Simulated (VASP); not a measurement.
**Lattice of Sr3Ru2O7 across functionals and dispersion corrections**

Aim: relax Sr3Ru2O7 at several levels and hold each cell against experiment. The levels: LDA, PBEsol, r2SCAN, r2SCAN + rVV10, PBEsol + D3(BJ), optB86b-vdW, BLYP + D3(BJ) and AM05. The start is a cell from a database of measured crystal structures.

Method: LDA, no spin polarisation; plane waves and PAW (Sr_sv, Ru_pv, O), in the first sound run; inputs show where later runs differ, in VASP 6.6.1.

Experimental background.

“Temperature dependent bilayer ferromagnetism in Sr3Ru2O7” (2006, arxiv:cond-mat/0601134) reports for Sr3Ru2O7, n=2 Ruddlesden-Popper, tetragonal description, by neutron diffraction (image-furnace grown single crystal, 4 K): lattice constant a (a = b, tetragonal I4/mmm cell) 3.87 ± 0.01 Å [Averaged tetragonal I4/mmm description that ignores the RuO6 octahedral rotation …]; lattice constant c (c, tetragonal I4/mmm cell) 20.77 ± 0.05 Å [Averaged tetragonal I4/mmm description that ignores the RuO6 octahedral rotation …].

### 1. Set-up

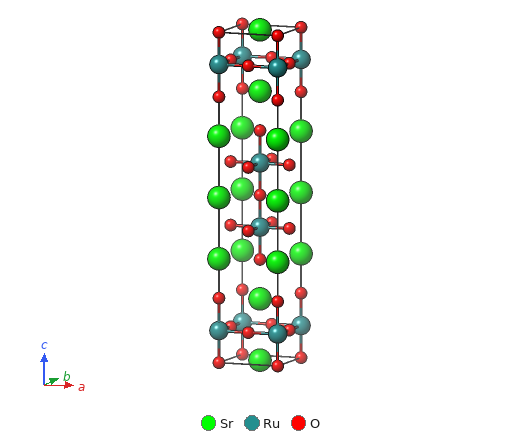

Start, viewed slightly off an axis; strontium green, ruthenium teal, oxygen red. This picture shows the conventional cell, with its axes. Some periodic images of atoms are drawn too.

### 2. Relaxation with LDA

Properties are meant for the cell that this level of theory prefers, so cell and atoms are relaxed first (ISIF = 3) until forces and stress are small; EDIFFG sets the threshold. LDA, the lowest rung, knows the local density alone.

INCAR

```
SYSTEM = Sr3Ru2O7
PREC = Accurate
ENCUT = 560
EDIFF = 1E-06
NELM = 100
ISMEAR = -1
SIGMA = 0.05
LREAL = .FALSE.
ALGO = Normal
GGA = CA
NBANDS = 62
LASPH = .TRUE.
LORBIT = 11
LWAVE = .FALSE.
LCHARG = .FALSE.
KPAR = 8
IBRION = 2
NSW = 60
ISIF = 3
EDIFFG = -0.01
```

POSCAR

```
Sr3Ru2O7
1.0
    0.0000000000     -3.8903000000      0.0000000000
   -3.8903000000      0.0000000000      0.0000000000
    1.9451500000     -1.9451500000    -10.2759950000
Sr Ru O
3 2 7
Direct
    0.5000000000      0.5000000000      0.0000000000
    0.3144000000      0.6856000000      0.3712000000
    0.6856000000      0.3144000000      0.6288000000
    0.0972000000      0.9028000000      0.8056000000
    0.9028000000      0.0972000000      0.1944000000
    0.0000000000      0.0000000000      0.0000000000
    0.1952000000      0.8048000000      0.6096000000
    0.8048000000      0.1952000000      0.3904000000
    0.5961000000      0.9039000000      0.8078000000
    0.0961000000      0.4039000000      0.8078000000
    0.4039000000      0.0961000000      0.1922000000
    0.9039000000      0.5961000000      0.1922000000
```

KPOINTS

```
Automatic mesh
0
Gamma
5 5 5
0 0 0
```

The projector-augmented-wave data sets are Sr_sv, Ru_pv and O (PBE family, release 64).

Launch:

```console
mpirun -np 8 vasp_std
```

The program printed:

```text
[banner, memory and clock lines left out]
running    8 mpi-ranks, on    1 nodes
 distrk:  each k-point on    1 cores,    8 groups
 distr:  one band on    1 cores,    1 groups

 POSCAR found type information on POSCAR SrRuO
 POSCAR found :  3 types and      12 ions
|                                                                             |
|           W    W    AA    RRRRR   N    N  II  N    N   GGGG   !!!           |
|           W    W   A  A   R    R  NN   N  II  NN   N  G    G  !!!           |
|           W    W  A    A  R    R  N N  N  II  N N  N  G       !!!           |
|           W WW W  AAAAAA  RRRRR   N  N N  II  N  N N  G  GGG   !            |
|           WW  WW  A    A  R   R   N   NN  II  N   NN  G    G                |
|           W    W  A    A  R    R  N    N  II  N    N   GGGG   !!!           |
|                                                                             |
|     For optimal performance we recommend to set                             |
|       NCORE = 2 up to number-of-cores-per-socket                            |
|     NCORE specifies how many cores store one orbital (NPAR=cpu/NCORE).      |
|     This setting can greatly improve the performance of VASP for DFT.       |
|     The default, NCORE=1 might be grossly inefficient on modern             |
|     multi-core architectures or massively parallel machines. Do your        |
|     Unfortunately you need to use the default for GW and RPA                |
|     calculations (for HF NCORE is supported but not extensively tested      |
|     yet).                                                                   |
|                                                                             |

|                                                                             |
|               ----> ADVICE to this user running VASP <----                  |
|                                                                             |
|     You enforced a specific xc type in the INCAR file but a different       |
|     [... a line on the potential file left out ...]
|     I HOPE YOU KNOW WHAT YOU ARE DOING!                                     |
|                                                                             |

 LDA part: xc-table for (Slater(with rela. corr.)+CA(PZ))
 , standard interpolation
 POSCAR, INCAR and KPOINTS ok, starting setup
 FFT: planning ... GRIDC
 FFT: planning ... GRID_SOFT
 FFT: planning ... GRID
 WAVECAR not read
 entering main loop
       N       E                     dE             d eps       ncg     rms          rms(c)
DAV:   1     0.893046386212E+03    0.89305E+03   -0.58770E+04  2232   0.172E+03
DAV:   2    -0.359214105569E+02   -0.92897E+03   -0.89528E+03  2476   0.437E+02
DAV:   3    -0.107024689969E+03   -0.71103E+02   -0.70378E+02  3212   0.113E+02
DAV:   4    -0.108893697866E+03   -0.18690E+01   -0.18631E+01  3120   0.160E+01
DAV:   5    -0.108951577919E+03   -0.57880E-01   -0.57842E-01  3168   0.224E+00    0.602E+01
DAV:   6    -0.944780417435E+02    0.14474E+02   -0.97053E+01  2406   0.479E+01    0.299E+01
DAV:   7    -0.934620686910E+02    0.10160E+01   -0.24353E+01  2516   0.302E+01    0.230E+01
DAV:   8    -0.926779796902E+02    0.78409E+00   -0.41743E+00  2470   0.131E+01    0.470E+00
DAV:   9    -0.926129042711E+02    0.65075E-01   -0.57738E-01  2706   0.385E+00    0.852E-01
DAV:  10    -0.926159671723E+02   -0.30629E-02   -0.46408E-02  3266   0.765E-01    0.603E-01
DAV:  11    -0.926156665452E+02    0.30063E-03   -0.71082E-03  3032   0.441E-01    0.260E-01
DAV:  12    -0.926153567393E+02    0.30981E-03   -0.15183E-03  2700   0.252E-01    0.604E-02
DAV:  13    -0.926153553180E+02    0.14213E-05   -0.20037E-04  3032   0.621E-02    0.395E-02
DAV:  14    -0.926153521304E+02    0.31877E-05   -0.52107E-05  3090   0.322E-02    0.193E-02
DAV:  15    -0.926153509094E+02    0.12209E-05   -0.10991E-05  2584   0.158E-02    0.671E-03
DAV:  16    -0.926153505659E+02    0.34357E-06   -0.13223E-06  1484   0.591E-03
   1 F= -.92615351E+02 E0= -.92560610E+02  d E =-.926154E+02
 curvature:   0.00 expect dE= 0.000E+00 dE for cont linesearch  0.000E+00
 trial: gam= 0.00000 g(F)=  0.127E-01 g(S)=  0.552E+00 ort = 0.000E+00 (trialstep = 0.100E+01)
 search vector abs. value=  0.565E+00
 bond charge predicted
       N       E                     dE             d eps       ncg     rms          rms(c)
DAV:   1    -0.982569404466E+02   -0.56416E+01   -0.13682E+02  2476   0.666E+01    0.271E+01
DAV:   2    -0.931521243244E+02    0.51048E+01   -0.16158E+01  2424   0.222E+01    0.565E+00
DAV:   3    -0.926857895363E+02    0.46633E+00   -0.18715E+00  2886   0.593E+00    0.314E+00
DAV:   4    -0.926178272889E+02    0.67962E-01   -0.26654E-01  3094   0.298E+00    0.183E+00
DAV:   5    -0.926196686289E+02   -0.18413E-02   -0.63737E-02  3690   0.104E+00    0.160E+00
DAV:   6    -0.926295978953E+02   -0.99293E-02   -0.23149E-02  3430   0.608E-01    0.656E-01
DAV:   7    -0.926319018333E+02   -0.23039E-02   -0.98425E-03  3518   0.402E-01    0.864E-02
DAV:   8    -0.926319953531E+02   -0.93520E-04   -0.14366E-03  3104   0.147E-01    0.998E-02
DAV:   9    -0.926320255413E+02   -0.30188E-04   -0.17656E-04  3448   0.455E-02    0.429E-02
DAV:  10    -0.926320226595E+02    0.28818E-05   -0.15127E-05  2940   0.192E-02    0.946E-03
DAV:  11    -0.926320223589E+02    0.30065E-06   -0.24832E-06  2242   0.739E-03
   2 F= -.92632022E+02 E0= -.92584558E+02  d E =-.166718E-01
[... from here on, the cycles between the ionic steps are left out ...]
   3 F= -.92769552E+02 E0= -.92720261E+02  d E =-.154202E+00
   4 F= -.92786282E+02 E0= -.92736170E+02  d E =-.167300E-01
   5 F= -.92786492E+02 E0= -.92736180E+02  d E =-.169397E-01
   6 F= -.92791449E+02 E0= -.92740925E+02  d E =-.495710E-02
   7 F= -.92792325E+02 E0= -.92741676E+02  d E =-.583305E-02
   8 F= -.92795602E+02 E0= -.92745210E+02  d E =-.327666E-02
   9 F= -.92796595E+02 E0= -.92746575E+02  d E =-.426945E-02
  10 F= -.92796748E+02 E0= -.92746645E+02  d E =-.442263E-02
  11 F= -.92797182E+02 E0= -.92747080E+02  d E =-.434701E-03
  12 F= -.92797237E+02 E0= -.92747132E+02  d E =-.489736E-03
 curvature:  -0.62 expect dE=-0.284E-03 dE for cont linesearch -0.138E-06
 trial: gam= 0.46698 g(F)=  0.338E-03 g(S)=  0.118E-03 ort = 0.154E-04 (trialstep = 0.775E+00)
 search vector abs. value=  0.703E-03
 bond charge predicted
       N       E                     dE             d eps       ncg     rms          rms(c)
DAV:   1    -0.927974056120E+02   -0.16753E-03   -0.11167E-01  2244   0.177E+00    0.228E-01
DAV:   2    -0.927974776640E+02   -0.72052E-04   -0.35853E-03  2406   0.288E-01    0.105E-01
DAV:   3    -0.927974265377E+02    0.51126E-04   -0.12043E-04  2944   0.543E-02    0.534E-02
DAV:   4    -0.927974146708E+02    0.11867E-04   -0.54489E-05  2894   0.400E-02    0.197E-02
DAV:   5    -0.927974140834E+02    0.58734E-06   -0.10155E-05  2722   0.179E-02    0.107E-02
DAV:   6    -0.927974139833E+02    0.10012E-06   -0.10874E-06  1416   0.605E-03
  13 F= -.92797414E+02 E0= -.92747356E+02  d E =-.176554E-03
 trial-energy change:   -0.000177  1 .order   -0.000178   -0.000360    0.000004
 step:   0.7676(harm=  0.7676)  dis= 0.00204  next Energy=   -92.797415 (dE=-0.178E-03)
 reached required accuracy - stopping structural energy minimisation
```

Run time: 7.6 min. Hardware: 8 MPI ranks of AMD EPYC 7R43, shared host; peak memory 2.8 GiB.

Lines that name or quote the potential files are left out of all logs, and their timing lines are given in words.

Parts of OUTCAR (step 2):

```text
ion  position               nearest neighbor table
   1  0.500  0.500  0.000-   6 2.75   6 2.75   6 2.75   6 2.75  10 2.77  11 2.77  12 2.77  11 2.77
                             9 2.77  10 2.77  12 2.77   9 2.77   4 3.40   4 3.40   5 3.40   5 3.40
   2  0.314  0.686  0.371-   7 2.45  12 2.68  11 2.68  12 2.68  11 2.68   8 2.76   8 2.76   8 2.76
                             8 2.76   5 3.30   5 3.30   5 3.30   5 3.30   1 3.81   3 3.82   3 3.82
   3  0.686  0.314  0.629-   8 2.45   9 2.68   9 2.68  10 2.68  10 2.68   7 2.76   7 2.76   7 2.76
                             7 2.76   4 3.30   4 3.30   4 3.30   4 3.30   1 3.81   2 3.82   2 3.82
   4  0.097  0.903  0.806-  10 1.95   9 1.95  10 1.95   9 1.95   6 2.00   7 2.01   3 3.30   3 3.30
                             3 3.30   3 3.30   1 3.40   1 3.40   1 3.40   1 3.40
   5  0.903  0.097  0.194-  11 1.95  11 1.95  12 1.95  12 1.95   6 2.00   8 2.01   2 3.30   2 3.30
                             2 3.30   2 3.30   1 3.40   1 3.40   1 3.40   1 3.40
   6  0.000  0.000  0.000-   4 2.00   5 2.00   1 2.75   1 2.75   1 2.75   1 2.75
   7  0.195  0.805  0.610-   4 2.01   2 2.45   3 2.76   3 2.76   3 2.76   3 2.76
   8  0.805  0.195  0.390-   5 2.01   3 2.45   2 2.76   2 2.76   2 2.76   2 2.76
   9  0.596  0.904  0.808-   4 1.95   4 1.95   3 2.68   3 2.68   1 2.77   1 2.77
  10  0.096  0.404  0.808-   4 1.95   4 1.95   3 2.68   3 2.68   1 2.77   1 2.77
  11  0.404  0.096  0.192-   5 1.95   5 1.95   2 2.68   2 2.68   1 2.77   1 2.77
  12  0.904  0.596  0.192-   5 1.95   5 1.95   2 2.68   2 2.68   1 2.77   1 2.77

  LATTYP: Found a body centered tetragonal cell.
 ALAT       =     3.8903000000
 C/A-ratio  =     5.2828804976

 Subroutine GETGRP returns: Found 16 space group operations
 (whereof 16 operations were pure point group operations)

The static configuration has the point symmetry D_4h.

 Found     18 irreducible k-points:

   k-points           NKPTS =     18   k-points in BZ     NKDIM =     18   number of bands    NBANDS=     62

   dimension x,y,z NGX =    30 NGY =   30 NGZ =   84
   dimension x,y,z NGXF=    60 NGYF=   60 NGZF=  168

   ENCUT  =  560.0 eV  41.16 Ry    6.42 a.u.   7.51  7.51 20.53*2*pi/ulx,y,z

   NELECT =     100.0000    total number of electrons

 k-points in reciprocal lattice and weights: Automatic mesh
   0.00000000  0.00000000  0.00000000       0.008
   0.20000000  0.00000000  0.00000000       0.064
   0.40000000  0.00000000  0.00000000       0.064
   0.20000000  0.20000000  0.00000000       0.032
   0.40000000  0.20000000  0.00000000       0.128
  -0.40000000  0.20000000 -0.00000000       0.128
  -0.20000000  0.20000000 -0.00000000       0.064
   0.40000000  0.40000000  0.00000000       0.032
  -0.40000000  0.40000000 -0.00000000       0.064
[...]
0.00000000  0.00000000  0.40000000       0.016
  -0.20000000  0.00000000  0.40000000       0.032

 average (electrostatic) potential at core
       1 -34.2047       2 -33.7854       3 -33.7854       4 -75.3271       5 -75.3271
       6 -69.0379       7 -68.8496       8 -68.8496       9 -70.1865      10 -70.1865
      11 -70.1865      12 -70.1865

 E-fermi :   5.7158

 k-point     1 :       0.0000    0.0000    0.0000
  band No.  band energies     occupation
    ...
     48       3.2468      2.00000
     49       4.0619      2.00000
     50       4.0619      2.00000
     51       5.3111      1.99939
     52       5.3111      1.99939
     53       6.0020      0.00652
     54       6.0095      0.00562
     55       6.6677      0.00000
     56       8.4293      0.00000
     57       8.5722      0.00000
    ...

 k-point     2 :       0.2000    0.0000    0.0000
  band No.  band energies     occupation
    ...
     48       4.1881      2.00000
     49       4.2237      2.00000
     50       4.4978      2.00000
     51       5.2382      1.99986
     52       5.2577      1.99979
     53       6.5328      0.00000
     54       6.9731      0.00000
     55       7.7929      0.00000
     56       9.1701      0.00000
     57       9.2115      0.00000
    ...

 k-point     3 :       0.4000    0.0000    0.0000
  band No.  band energies     occupation
    ...
     47       4.1470      2.00000
     48       5.1346      1.99998
     49       5.5712      1.89503
     50       5.6011      1.81702
     51       5.6814      1.33183
     52       5.8071      0.27768
     53       6.6404      0.00000
     54       7.3333      0.00000
     55       9.3302      0.00000
     56      10.2956      0.00000
    ...

  Total       -0.0008032     -0.0008032     -0.0152445      0.0000000      0.0000000      0.0000000
  in kB       -0.0086250     -0.0086250     -0.1637098      0.0000000      0.0000000      0.0000000
  external PRESSURE =      -0.0603199 kB  Pullay stress =       0.0000000 kB

  energy-cutoff  :      560.00
  volume of cell :      149.19
      direct lattice vectors                 reciprocal lattice vectors
     0.000000000 -3.819026012 -0.000000000     0.000000000 -0.261846868  0.048879413
    -3.819026012  0.000000000  0.000000000    -0.261846868  0.000000000 -0.048879413
     1.909513006 -1.909513006-10.229255334    -0.000000000  0.000000000 -0.097758827

 POSITION                                       TOTAL-FORCE (eV/Angst)
 -----------------------------------------------------------------------------------
     -1.90951     -1.90951     -0.00000        -0.000000      0.000000     -0.000000
     -1.90951     -1.90951     -3.80627         0.000000     -0.000000     -0.008261
      0.00000     -3.81903     -6.42299        -0.000000      0.000000      0.008261
     -1.90951     -1.90951     -8.20712        -0.000000      0.000000     -0.004470
      0.00000     -3.81903     -2.02213         0.000000     -0.000000      0.004470
      0.00000     -0.00000     -0.00000        -0.000000      0.000000     -0.000000
     -1.90951     -1.90951     -6.19942         0.000000     -0.000000     -0.000678
      0.00000     -3.81903     -4.02984        -0.000000      0.000000      0.000678
     -1.90951     -3.81903     -8.22805         0.000000     -0.000000      0.002599
      0.00000     -1.90951     -8.22805         0.000000     -0.000000      0.002599
      0.00000     -1.90951     -2.00121        -0.000000      0.000000     -0.002599
     -1.90951     -3.81903     -2.00121        -0.000000     -0.000000     -0.002599
 -----------------------------------------------------------------------------------
    total drift:                               -0.000000      0.000000      0.000000

  FREE ENERGIE OF THE ION-ELECTRON SYSTEM (eV)
  ---------------------------------------------------
  free  energy   TOTEN  =       -92.7974139833 eV

  energy  without entropy=      -92.6972981692  energy(sigma->0) =      -92.74735608

 reached required accuracy - stopping structural energy minimisation

 total charge
# of ion       s       p       d       tot
------------------------------------------
    1        1.995   5.729   0.219   7.944
    2        2.003   5.748   0.262   8.013
    3        2.003   5.748   0.262   8.013
    4        0.360   6.424   5.852  12.636
    5        0.360   6.424   5.852  12.636
    6        1.533   3.460   0.000   4.993
    7        1.540   3.409   0.000   4.950
    8        1.540   3.409   0.000   4.950
    9        1.541   3.485   0.000   5.026
   10        1.541   3.485   0.000   5.026
   11        1.541   3.485   0.000   5.026
   12        1.541   3.485   0.000   5.026
--------------------------------------------------
tot         17.498  54.293  12.447  84.239

[... 3 further parts left out ...]
```

CONTCAR:

```
Sr3Ru2O7
   1.00000000000000
     0.0000000000000000   -3.8190260121362005   -0.0000000000000000
    -3.8190260121362005    0.0000000000000000    0.0000000000000000
     1.9095130060681003   -1.9095130060681003  -10.2292553337511229
  Sr              Ru              O
     3     2     7
Direct
     0.5000000000000000    0.5000000000000000    0.0000000000000000
     0.3139519847282849    0.6860480152717152    0.3720960305434303
     0.6860480152717152    0.3139519847282849    0.6279039694565699
     0.0988406102776671    0.9011593897223329    0.8023187794446658
     0.9011593897223329    0.0988406102776671    0.1976812205553341
     0.0000000000000000    0.0000000000000000    0.0000000000000000
     0.1969761749290170    0.8030238250709828    0.6060476501419659
     0.8030238250709828    0.1969761749290170    0.3939523498580340
     0.5978178791108930    0.9021821208891070    0.8043642417782140
     0.0978178791108931    0.4021821208891070    0.8043642417782140
     0.4021821208891070    0.0978178791108931    0.1956357582217861
     0.9021821208891070    0.5978178791108930    0.1956357582217861
```

This run has no spin polarisation, although Ru can carry a moment. The PAW data sets were made with PBE, though LDA sets exist; this is a small mismatch. The run keeps the 16 symmetry operations of its start, so it cannot find a distortion of lower symmetry.

(Part 1 of 4 ends here.)

[Lines on the potential files, build, host, timing and source positions are cut from VASP's logs without a mark.]

[Logs are printed without paths, hosts, clocks, repeated set-up lines and the standing remarks that a program may print on its own settings, such as how far it seeks lower states.]

[Hosts, paths, dates, database ids (printed as entryN), source tags and the programs' standing remarks are cut or masked in the printed files.]

[A measured line is paired with the nearest computed mode of its activity, which favours agreement.]

[In band tables of VASP the shares of atoms and orbitals are scaled to a sum of 1 inside the atoms' spheres.]
